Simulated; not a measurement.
# Geometry relaxation of AlNH$_{2}$F$_{2}$

- system: AlNH$_{2}$F$_{2}$
- method: RKS PBE0-D4/def2-TZVP

Figures and captions count atoms from 1; the log counts them from 0 in places.

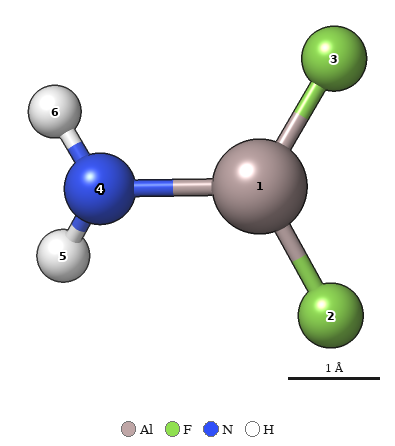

**Figure 1.** The starting structure (ball-and-stick view, seen on its broad side; atoms are numbered from 1 in the order of the input). Sticks mark near contacts. Bond lengths as drawn: Al–F 1.64 to 1.65 Å, Al–N 1.79 Å and H–N 1.01 Å.

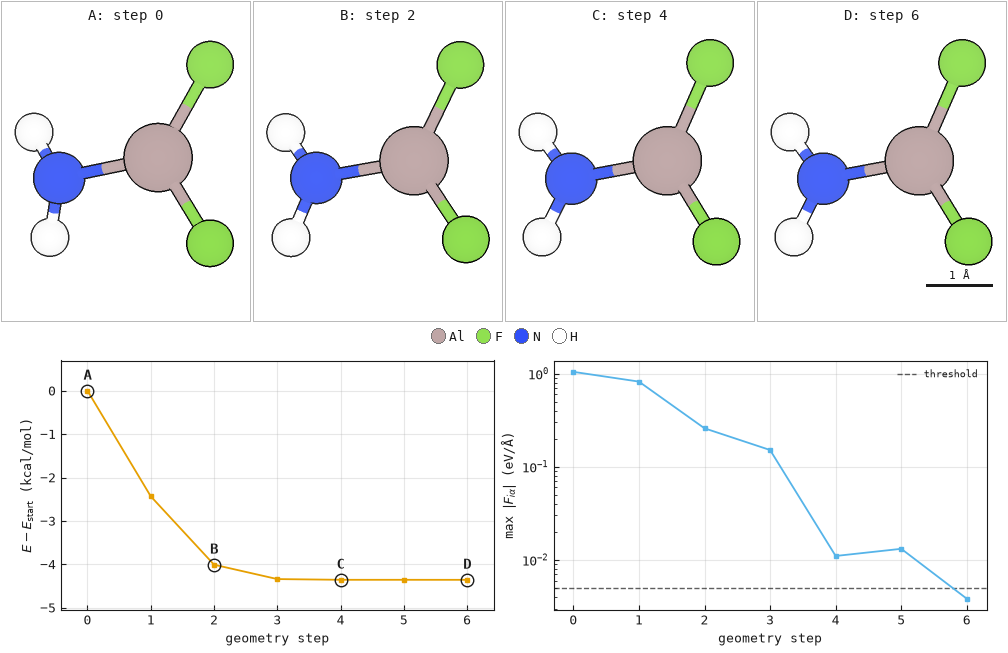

**Figure 2.** Frames of the relaxation (ball-and-stick view, seen at a tilt) above the curves, on which the letters mark them (the first geometry is step 0 here and step 1 in the log).

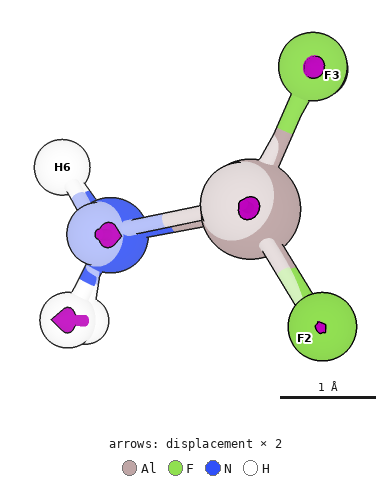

**Figure 3.** Start (faint) and end (solid) with the displacements as pink arrows, magnified 2 times (ball-and-stick view, seen at a tilt). The two geometries are laid on each other by the best rigid fit. Over 6 geometry steps the energy falls by 4.36 kcal/mol. Largest force component: 1 eV/Å at the start, 0.0038 eV/Å at the end. The atom that moves furthest after the best rigid fit is H5 (0.25 Å). By element the largest moves are H 0.25 Å, N 0.20 Å, Al 0.18 Å, F 0.16 Å. Among the contacts that change: Al1–N4 1.786 → 1.745 Å, Al1–F3 1.647 → 1.640 Å, Al1–F2 1.645 → 1.640 Å, N4–H5 1.010 → 1.006 Å. Among the angles that change: Al1–N4–H5 118.8° → 124.5°, Al1–N4–H6 120.3° → 124.5°, F2–Al1–N4 116.7° → 120.7°. (Atoms are counted from 1 in the order of the input.)

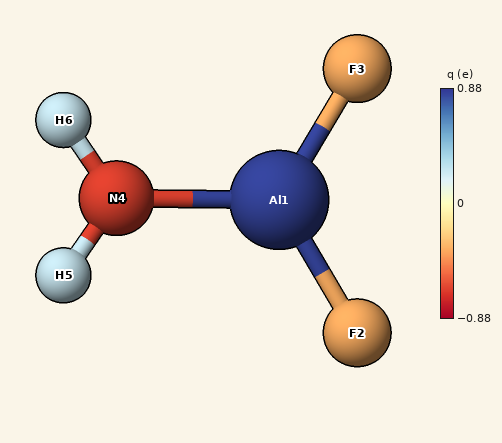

**Figure 4.** Mulliken charges, as the colour of each atom (ball-and-stick view, seen on its broad side; atoms are numbered from 1 in the order of the input; Mulliken charges depend strongly on the basis). By element: Al +0.84, F −0.34, N −0.65 and H +0.25 e.

These pictures come from the run below.

### Input
```yaml
crystal:
  periodic: [false, false, false]
  atoms:
    - {symbol: Al, position_ang: [-0.960314, 0.417907, -0.776678]}
    - {symbol: F, position_ang: [-1.015220, -0.720447, -1.962756]}
    - {symbol: F, position_ang: [-1.383837, 1.974544, -1.106033]}
    - {symbol: N, position_ang: [-0.979156, -0.177577, 0.907413]}
    - {symbol: H, position_ang: [-1.361197, -1.093526, 1.095404]}
    - {symbol: H, position_ang: [-1.226728, 0.442453, 1.664743]}
basis:
  gaussian: {orbitals: def2-TZVP}
hamiltonian: {xc: pbe0, dispersion: d4}
relax: {f_tol: 0.005, max_steps: 200}
```

Command:
```bash
dft run in.yaml --threads 8 --pin off --events-out ev --progress --plain --max-ram 19148MiB
```

### The program's output
```
Functional definition: PBE0
  name "PBE0"
  cite "Adamo & Barone, J. Chem. Phys. 110, 6158 (1999) doi:10.1063/1.478522"
  cite "Perdew, Burke & Ernzerhof, Phys. Rev. Lett. 77, 3865 (1996) doi:10.1103/PhysRevLett.77.3865"
  parent pbe
  parameter a = 0.25
  parameter kappa = 0.804
  parameter beta = 0.06672455060314922
  exchange = (1 - a)*pbe_x(kappa = kappa, mu = beta*pi^2/3) + a*exact_x
  correlation = pbe_c(beta = beta)
834 factors; their error is unknown
mean field evaluation 1: about -13541.8118 eV, gradient 7.7e1 eV
mean field evaluation 2: about -13527.3251 eV, gradient 1.1e2 eV
mean field evaluation 4: about -13551.6444 eV, gradient 3.4e0 eV
mean field evaluation 8: about -13551.6637 eV, gradient 1.5e-2 eV
mean field evaluation 16: about -13551.6988 eV, gradient 3.4e-5 eV
mean field -13551.69884920 eV, -498.0157470366 hartree, gradient 3.4e-5 eV, S^2 0.000000; 0 other end points of the search recorded, 0 dependent functions left out
the calculation of the forces begins
reference -13551.69887857 eV, -498.0157481159 hartree; 20, 20 occupied and 122, 122 virtual orbitals, 834 factors
relax step   1: F+E_penalty+E_count = -13551.77035305 eV  Δ(F+E_penalty+E_count) = +0.000e0 eV  max|allowed force component| = 1.045e0 eV/Å  Δτ_max = 0.0000 Å  (26 SCF iters, accepted)
these checks for a lower state are left out or cut short: starts, cluster_reference, orbital_swaps, neighbouring_geometries, increment
834 factors; their error is unknown
mean field -13551.80482642 eV, -498.0196416278 hartree, gradient 1.1e-5 eV, S^2 0.000000; 0 other end points of the search recorded, 0 dependent functions left out
the calculation of the forces begins
reference -13551.80485582 eV, -498.0196427082 hartree; 20, 20 occupied and 122, 122 virtual orbitals, 834 factors
relax step   2: F+E_penalty+E_count = -13551.87587694 eV  Δ(F+E_penalty+E_count) = -1.055e-1 eV  max|allowed force component| = 8.211e-1 eV/Å  Δτ_max = 0.1977 Å  (34 SCF iters, accepted)
these checks for a lower state are left out or cut short: starts, cluster_reference, orbital_swaps, neighbouring_geometries, increment
834 factors; their error is unknown
mean field evaluation 32: about -13551.8726 eV, gradient 8.4e-6 eV
mean field -13551.87257876 eV, -498.0221314804 hartree, gradient 8.4e-6 eV, S^2 0.000000; 0 other end points of the search recorded, 0 dependent functions left out
the calculation of the forces begins
reference -13551.87260818 eV, -498.0221325614 hartree; 20, 20 occupied and 122, 122 virtual orbitals, 834 factors
relax step   3: F+E_penalty+E_count = -13551.94417390 eV  Δ(F+E_penalty+E_count) = -6.830e-2 eV  max|allowed force component| = 2.587e-1 eV/Å  Δτ_max = 0.1558 Å  (34 SCF iters, accepted)
these checks for a lower state are left out or cut short: starts, cluster_reference, orbital_swaps, neighbouring_geometries, increment
834 factors; their error is unknown
mean field -13551.88683738 eV, -498.0226554750 hartree, gradient 8.2e-6 eV, S^2 0.000000; 0 other end points of the search recorded, 0 dependent functions left out
the calculation of the forces begins
reference -13551.88686686 eV, -498.0226565584 hartree; 20, 20 occupied and 122, 122 virtual orbitals, 834 factors
relax step   4: F+E_penalty+E_count = -13551.95855794 eV  Δ(F+E_penalty+E_count) = -1.438e-2 eV  max|allowed force component| = 1.513e-1 eV/Å  Δτ_max = 0.0579 Å  (29 SCF iters, accepted)
these checks for a lower state are left out or cut short: starts, cluster_reference, orbital_swaps, neighbouring_geometries, increment
834 factors; their error is unknown
mean field -13551.88761662 eV, -498.0226841115 hartree, gradient 7.5e-6 eV, S^2 0.000000; 0 other end points of the search recorded, 0 dependent functions left out
the calculation of the forces begins
reference -13551.88764608 eV, -498.0226851939 hartree; 20, 20 occupied and 122, 122 virtual orbitals, 834 factors
relax step   5: F+E_penalty+E_count = -13551.95927372 eV  Δ(F+E_penalty+E_count) = -7.158e-4 eV  max|allowed force component| = 1.101e-2 eV/Å  Δτ_max = 0.0096 Å  (30 SCF iters, accepted)
these checks for a lower state are left out or cut short: starts, cluster_reference, orbital_swaps, neighbouring_geometries, increment
834 factors; their error is unknown
mean field -13551.88761744 eV, -498.0226841416 hartree, gradient 7.5e-6 eV, S^2 0.000000; 0 other end points of the search recorded, 0 dependent functions left out
the calculation of the forces begins
reference -13551.88764689 eV, -498.0226852239 hartree; 20, 20 occupied and 122, 122 virtual orbitals, 834 factors
relax step   6: F+E_penalty+E_count = -13551.95927535 eV  Δ(F+E_penalty+E_count) = -1.629e-6 eV  max|allowed force component| = 1.315e-2 eV/Å  Δτ_max = 0.0031 Å  (29 SCF iters, accepted)
these checks for a lower state are left out or cut short: starts, cluster_reference, orbital_swaps, neighbouring_geometries, increment
834 factors; their error is unknown
mean field -13551.88765101 eV, -498.0226853754 hartree, gradient 7.5e-6 eV, S^2 0.000000; 0 other end points of the search recorded, 0 dependent functions left out
the calculation of the forces begins
reference -13551.88768047 eV, -498.0226864578 hartree; 20, 20 occupied and 122, 122 virtual orbitals, 834 factors
relax step   7: F+E_penalty+E_count = -13551.95930156 eV  Δ(F+E_penalty+E_count) = -2.621e-5 eV  max|allowed force component| = 3.825e-3 eV/Å  Δτ_max = 0.0029 Å  (29 SCF iters, accepted)
834 factors; their error is unknown
mean field evaluation 64: about -13541.9549 eV, gradient 7.8e1 eV
mean field -13551.88765101 eV, -498.0226853754 hartree, gradient 3.2e-5 eV, S^2 0.000000; 1 other end points of the search recorded, 0 dependent functions left out
the calculation of the forces begins
reference -13551.88768047 eV, -498.0226864578 hartree; 20, 20 occupied and 122, 122 virtual orbitals, 834 factors
Total energy: -13551.95933101 eV, -498.0253195668 hartree
Atom 0 at    -1.136044     0.386959    -0.773135 Å, force     0.000093     0.001174    -0.003825 eV/Å
Atom 1 at    -1.011379    -0.686162    -2.007082 Å, force     0.000022     0.000947     0.000534 eV/Å
Atom 2 at    -1.221463     1.985963    -1.127580 Å, force    -0.000026    -0.001204     0.000173 eV/Å
Atom 3 at    -1.176943    -0.161698     0.883020 Å, force    -0.000112    -0.001279     0.003537 eV/Å
Atom 4 at    -1.128208    -1.126231     1.164615 Å, force    -0.000202     0.000682     0.000039 eV/Å
Atom 5 at    -1.252416     0.444523     1.682255 Å, force     0.000226    -0.000319    -0.000457 eV/Å
Dipole moment:    -0.012562    -0.168094     0.507752 e Å
```

### Trajectory as extended XYZ (Å, eV, eV/Å), 7 frames, from step=1 to step=7
```
6
Properties=species:S:1:pos:R:3:forces:R:3 step=1 energy=-13551.77035
Al   -0.9603    0.4179   -0.7767   -1.0451  -0.4449   0.7240
F    -1.0152   -0.7204   -1.9628    0.3168   0.2293  -0.0255
F    -1.3838    1.9745   -1.1060    0.4580  -0.1127  -0.0675
N    -0.9792   -0.1776    0.9074   -0.0965   0.3606  -0.5530
H    -1.3612   -1.0935    1.0954    0.2456  -0.0337  -0.0399
H    -1.2267    0.4425    1.6647    0.1212   0.0014  -0.0381
6
Properties=species:S:1:pos:R:3:forces:R:3 step=2 energy=-13551.87588
Al   -1.1556    0.3886   -0.7675    0.3662   0.1664  -0.2229
F    -0.9496   -0.7051   -2.0050   -0.2073   0.4912   0.4989
F    -1.2985    2.0091   -1.1386    0.0341  -0.8211   0.1816
N    -1.0080   -0.1748    0.9098   -0.4739   0.0566  -0.4364
H    -1.3069   -1.1155    1.1390    0.2285   0.1343   0.0081
H    -1.2079    0.4410    1.6844    0.0522  -0.0274  -0.0294
6
Properties=species:S:1:pos:R:3:forces:R:3 step=3 energy=-13551.94417
Al   -1.1320    0.3847   -0.7521    0.0277   0.1206  -0.1809
F    -1.0197   -0.6499   -2.0123    0.0183  -0.2587  -0.0606
F    -1.2258    1.9636   -1.1713   -0.0173   0.1870   0.1258
N    -1.1202   -0.1594    0.9025   -0.0987  -0.0374  -0.0041
H    -1.1531   -1.1320    1.1579    0.0351   0.0109   0.0752
H    -1.2756    0.4364    1.6975    0.0349  -0.0223   0.0446
6
Properties=species:S:1:pos:R:3:forces:R:3 step=4 energy=-13551.95856
Al   -1.1360    0.3900   -0.7743    0.0026  -0.0197   0.0277
F    -1.0136   -0.6929   -1.9969    0.0058  -0.0228  -0.0762
F    -1.2205    1.9879   -1.1229   -0.0038   0.0620  -0.0372
N    -1.1731   -0.1597    0.8788   -0.0146  -0.0071   0.1513
H    -1.1265   -1.1265    1.1566   -0.0024   0.0478  -0.0016
H    -1.2568    0.4447    1.6808    0.0124  -0.0603  -0.0640
6
Properties=species:S:1:pos:R:3:forces:R:3 step=5 energy=-13551.95927
Al   -1.1359    0.3876   -0.7731   -0.0013   0.0072  -0.0077
F    -1.0109   -0.6882   -2.0048   -0.0003   0.0076  -0.0008
F    -1.2222    1.9869   -1.1273    0.0015  -0.0096  -0.0028
N    -1.1767   -0.1609    0.8829    0.0006  -0.0087  -0.0086
H    -1.1291   -1.1262    1.1617    0.0003   0.0005   0.0089
H    -1.2516    0.4441    1.6827   -0.0009   0.0031   0.0110
6
Properties=species:S:1:pos:R:3:forces:R:3 step=6 energy=-13551.95927
Al   -1.1359    0.3875   -0.7731   -0.0009   0.0078  -0.0095
F    -1.0127   -0.6879   -2.0052    0.0009   0.0064  -0.0013
F    -1.2204    1.9869   -1.1271    0.0001  -0.0095  -0.0022
N    -1.1766   -0.1611    0.8828    0.0003  -0.0047  -0.0073
H    -1.1262   -1.1258    1.1625   -0.0011  -0.0078   0.0072
H    -1.2546    0.4439    1.6823    0.0007   0.0078   0.0131
6
Properties=species:S:1:pos:R:3:forces:R:3 step=7 energy=-13551.95930
Al   -1.1360    0.3870   -0.7731    0.0001   0.0012  -0.0038
F    -1.0114   -0.6862   -2.0071    0.0000   0.0009   0.0005
F    -1.2215    1.9860   -1.1276    0.0000  -0.0012   0.0002
N    -1.1769   -0.1617    0.8830   -0.0001  -0.0013   0.0035
H    -1.1282   -1.1262    1.1646   -0.0002   0.0007   0.0000
H    -1.2524    0.4445    1.6823    0.0002  -0.0003  -0.0005
```

### Results in brief

| quantity | value |
| --- | --- |
| outcome | converged |
| total energy | −13551.9593 eV |
| mean-field energy | −13551.8877 eV |
| dispersion energy | −0.0717 eV |
| SCF solution under orbital rotations | stable |
| largest force (length of the vector) at the end | 0.004 eV/Å |
| dipole moment | 2.57 D |
| hardware | 8 threads of Intel Xeon, 54 GiB of memory available, shared host |
| wall time | 4.4 s (CPU time 24 s) |
| peak memory | 0.48 GiB |
